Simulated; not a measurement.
**A Fermi-surface study of GaAg$_{3}$ (space group P-6m2, No. 187)**

Input

```yaml
crystal:
  lattice:
    - [2.93786626, 0.0, 0.0]
    - [-1.46893313, 2.54426681, 0.0]
    - [0.0, 0.0, 9.11613494]
  atoms:
    - { symbol: Ga, position: [0.66666667, 0.33333333, 0.0] }
    - { symbol: Ag, position: [0.66666667, 0.33333333, 0.5] }
    - { symbol: Ag, position: [0.33333333, 0.66666667, 0.24192345] }
    - { symbol: Ag, position: [0.33333333, 0.66666667, 0.75807655] }
basis:
  ecutwfc: 420
kpoints:
  mp_grid: { grid: [18, 18, 6] }
hamiltonian:
  xc: lda
scf:
  occupations: { method: gaussian, width: 0.05 }
output:
  forces: true
  eigenvalues: true
  eigenstates:
    nscf_kmesh: { grid: [42, 42, 12] }
    top_band: c6
    de_dk: true
    localisation: true
  stress: true
checkpoint:
  write: ck
  compress: false
  write_wavefunctions: false
  write_every: 100000
```

Command:

```sh
dft run input.yaml --threads 1 --pin off --max-ram 3072MiB --backend cpu --events-out ev --progress --plain --runs-dir out
```

Theory: DFT LDA, scalar-relativistic, plane waves, PAW; levels and slopes on a dense k mesh at the converged density. No spin polarisation. Mesh 42×42×12, interpolated with the band slopes. The geometry was not relaxed (residual pressure −7 GPa). The cell comes from a database of computed structures, not from a measurement.

Part 1: The sheets

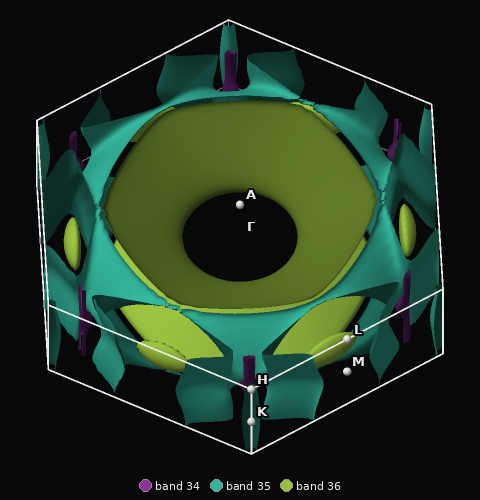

Fermi surface of this crystal. Each colour is one band. The brighter face of a sheet looks towards empty states.

Summarise the topology of this Fermi surface.

Answer. Three bands cross the Fermi level; this is a three-dimensional metal.

Band 34: only a sliver, too small to resolve on this mesh.
Band 35: an open hole network that joins neighbouring zones in all directions (21 % of the zone) and two open electron tubes parallel to Γ–A.
Band 36: six electron pockets on the Γ–M line (each 0.13 % of the zone) and one open electron tube parallel to Γ–A.
The shape of the surface of band 34 and band 35 changes its kind within 0.07 eV of this level, so small parts may appear, vanish, join or separate.

Part 2: Cuts and bands

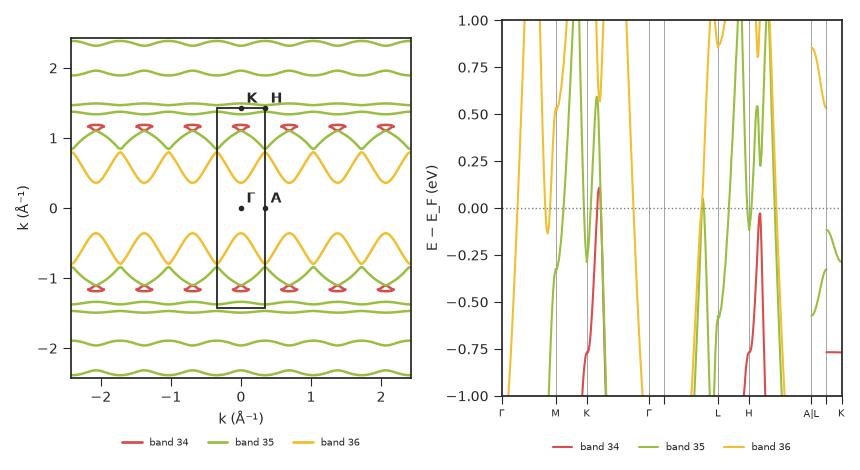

This crystal: cut through the Fermi surface in the plane through Γ, A and K, and the bands that cross the Fermi level.

Give each band's level at the labelled points, in eV from the Fermi level.

Answer.
| band | Γ | A | K | H | M | L |
| --- | --- | --- | --- | --- | --- | --- |
| band 34 | below | below | −0.77 | −0.77 | below | below |
| band 35 | below | below | −0.29 | −0.12 | −0.33 | −0.57 |
| band 36 | below | below | above | above | +0.53 | +0.85 |

Negative values are filled states; "above" and "below" lie outside the plotted window.

Part 3: Weight on the atoms

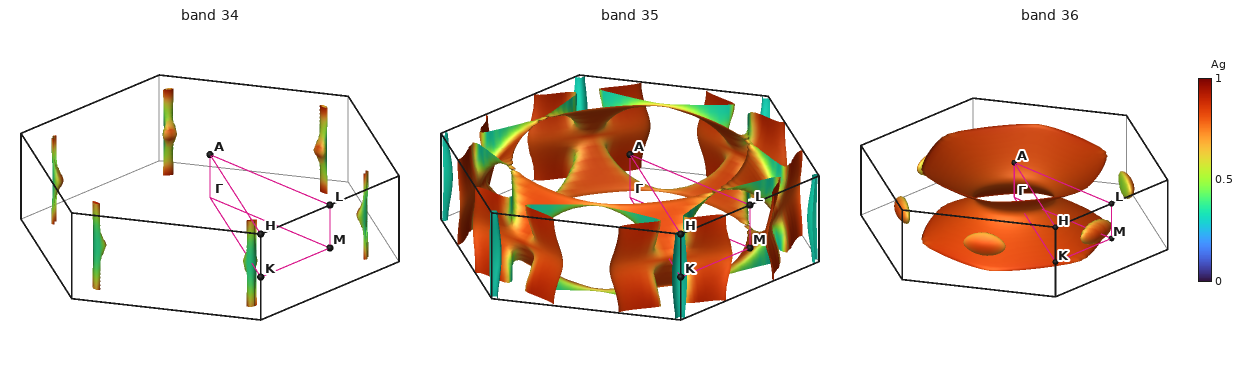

Fermi surface of this crystal, coloured by the weight of the states on Ag (Voronoi cells).

On which elements do the states at the Fermi level lie?

Answer. Band 34: Ag (55 %) and Ga (45 %). Band 35: Ag (68 %) and Ga (32 %). Band 36: Ag (75 %) and Ga (25 %).

Part 4: Speeds

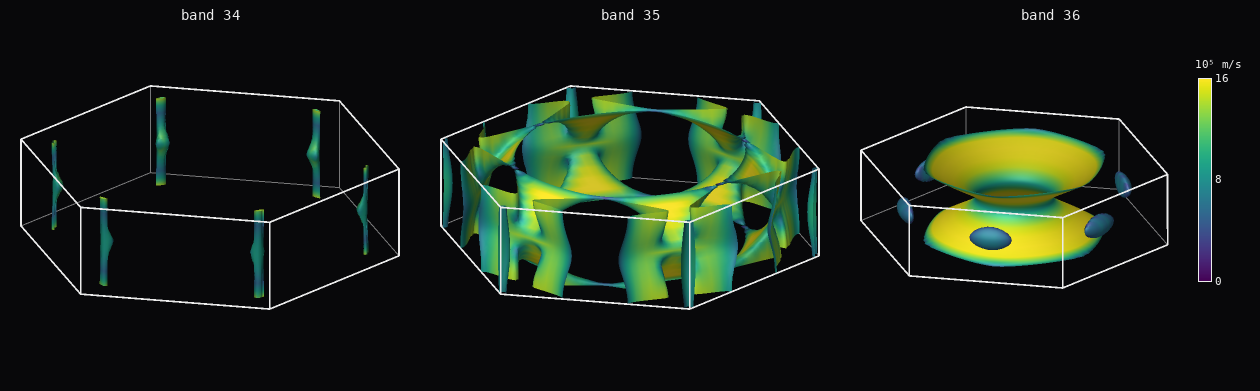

Fermi surface of this crystal, coloured by the Fermi speed.

How fast are the electrons on each sheet?

Answer. Band 34: 6.4 to 12 × 10⁵ m/s over most of the sheet, 9.2 × 10⁵ m/s on average over states. Band 35: 6.4 to 16 × 10⁵ m/s over most of the sheet, 11 × 10⁵ m/s on average over states. Band 36: 4.6 to 16 × 10⁵ m/s over most of the sheet, 10 × 10⁵ m/s on average over states.

Spin-orbit coupling is left out; with Ag it can split, shift or remove sheets. Necks and pockets thinner than about two mesh steps aren't resolved, so separate pockets may in truth be joined.

Cost: 2.1 min on 1 thread of Intel(R) Xeon(R) 6975P-C (Granite Rapids) (shared host), peak memory 1.5 GiB.
